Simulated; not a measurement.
Single-point calculation, with input and output: C2H4F2Si (charge +4)

System: C2H4F2Si, charge +4.
Method: UKS PBE-QIDH/def2-mTZVP.

Some settings of this run were made unusual or wrong on purpose. The geometry comes from this level: PBE0-D4/def2-TZVP. Figures and captions count atoms from 1; the log counts them from 0 in places.

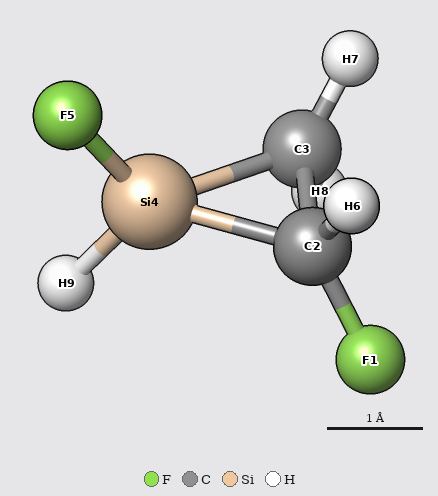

Fig. 1: The structure as given in the input (ball-and-stick view, seen at a tilt; atoms are numbered from 1 in the order of the input).

**The input**
```yaml
crystal:
  periodic: [false, false, false]
  atoms:
    - {symbol: F, position_ang: [0.013453, -0.639234, 1.981705]}
    - {symbol: C, position_ang: [0.039515, 0.225004, 0.917746]}
    - {symbol: C, position_ang: [0.904922, -0.195364, -0.293774]}
    - {symbol: Si, position_ang: [-0.879067, 0.010090, -0.659974]}
    - {symbol: F, position_ang: [-1.447960, 1.287962, -1.421180]}
    - {symbol: H, position_ang: [0.238591, 1.241747, 1.253693]}
    - {symbol: H, position_ang: [1.737861, 0.445802, -0.562794]}
    - {symbol: H, position_ang: [1.182462, -1.249298, -0.270163]}
    - {symbol: H, position_ang: [-1.701175, -1.172908, -0.962559]}
basis:
  gaussian: {orbitals: def2-mTZVP, fitting: {mean_field: cc-pVTZ-jkfit}, point_charges: [{charge: 1.00, position_ang: [4.660, -0.071, -0.648]}]}
total_charge: 4
magnetization: {spin_polarized: true, initial_magnetization: 0}
hamiltonian: {xc: {name: PBE-QIDH}}
output: {forces: true}
```

Run on 2 threads of Arm Neoverse V1, 23 GiB of memory available, shared host.

Launch command:
```bash
dft run in.yaml --threads 2 --pin off --events-out ev --progress --plain --max-ram 4352MiB
```

**What the program printed**
```
Functional definition: PBE-QIDH
  name "PBE-QIDH"
  cite "Brémond, Sancho-García, Pérez-Jiménez & Adamo, J. Chem. Phys. 141, 031101 (2014) doi:10.1063/1.4890314"
  cite "Perdew, Burke & Ernzerhof, Phys. Rev. Lett. 77, 3865 (1996) doi:10.1103/PhysRevLett.77.3865"
  parameter a = 3^(-1/3)
  parameter c = 1/3
  exchange = (1 - a)*pbe_x + a*exact_x
  correlation = (1 - c)*pbe_c + c*(mp2_os + mp2_ss)
557 factors; integrals over basis functions are off by at most 1.6e-1 eV
mean field evaluation 1: about -15295.5130 eV, gradient 9.7e1 eV
mean field evaluation 2: about -15295.5123 eV, gradient 9.7e1 eV
mean field evaluation 4: about -15320.5329 eV, gradient 5.1e1 eV
mean field evaluation 8: about -15331.2028 eV, gradient 1.1e0 eV
mean field evaluation 16: about -15331.2403 eV, gradient 2.3e-2 eV
mean field evaluation 32: about -15331.4219 eV, gradient 1.4e0 eV
mean field evaluation 64: about -15333.5353 eV, gradient 1.5e0 eV
mean field evaluation 96: about -15333.5665 eV, gradient 4.8e-3 eV
mean field evaluation 128: about -15333.4581 eV, gradient 5.5e-1 eV
mean field evaluation 160: about -15333.3029 eV, gradient 2.7e-3 eV
mean field evaluation 192: about -15316.5548 eV, gradient 2.0e1 eV
mean field -15333.56648354 eV, -563.4981748053 hartree, gradient 3.7e-6 eV, S^2 1.733907; 15 other end points of the search recorded, 0 dependent functions left out
9 core orbitals not correlated: weight in the atoms' cores, before any rotation towards them, 1.000 or more for the frozen orbitals, at most 0.000 for the correlated occupied ones
reference -15333.56649288 eV, -563.4981751485 hartree; 13, 13 occupied and 88, 88 virtual orbitals, 557 factors
second order -18.41462877 eV of doubles, -0.00000000 eV of singles
the calculation of the forces begins
Total energy: -15339.70470247 eV, -563.7237501904 hartree
Atom 0 at     0.013453    -0.639234     1.981705 Å, force    -0.591910     2.516878    -3.443592 eV/Å
Atom 1 at     0.039515     0.225004     0.917746 Å, force     4.117516    -2.939880     9.613684 eV/Å
Atom 2 at     0.904922    -0.195364    -0.293774 Å, force     2.608771    -1.827163     0.732377 eV/Å
Atom 3 at    -0.879067     0.010090    -0.659974 Å, force    -4.088650    -1.646231    -4.308631 eV/Å
Atom 4 at    -1.447960     1.287962    -1.421180 Å, force    -1.614228     3.580324    -2.045519 eV/Å
Atom 5 at     0.238591     1.241747     1.253693 Å, force    -0.820114     2.310961     1.120211 eV/Å
Atom 6 at     1.737861     0.445802    -0.562794 Å, force    -0.020254     1.859369    -0.817804 eV/Å
Atom 7 at     1.182462    -1.249298    -0.270163 Å, force    -0.161331    -1.606765    -0.046976 eV/Å
Atom 8 at    -1.701175    -1.172908    -0.962559 Å, force    -1.832059    -2.183652    -0.514819 eV/Å
Dipole moment:     0.196069    -0.218798    -0.351132 e Å
```

**Outcome**

```json
{"quantity": "outcome", "value": "converged"}
{"quantity": "total energy", "value": "−15339.7047 eV"}
{"quantity": "mean-field energy", "value": "−15333.5665 eV"}
{"quantity": "⟨S²⟩", "value": "1.734"}
{"quantity": "SCF solution under orbital rotations", "value": "stable"}
{"quantity": "largest force (length of the vector)", "value": "10.864 eV/Å"}
{"quantity": "wall time", "value": "44 s (CPU time 86 s)"}
{"quantity": "peak memory", "value": "0.31 GiB"}
```

**What went wrong**

This input holds a deliberate fault: charge. The program still converged, but the numbers can't be taken as results for the intended system. ⟨S²⟩ is 1.73 against 0.00 for a pure state: the solution is spin-contaminated.
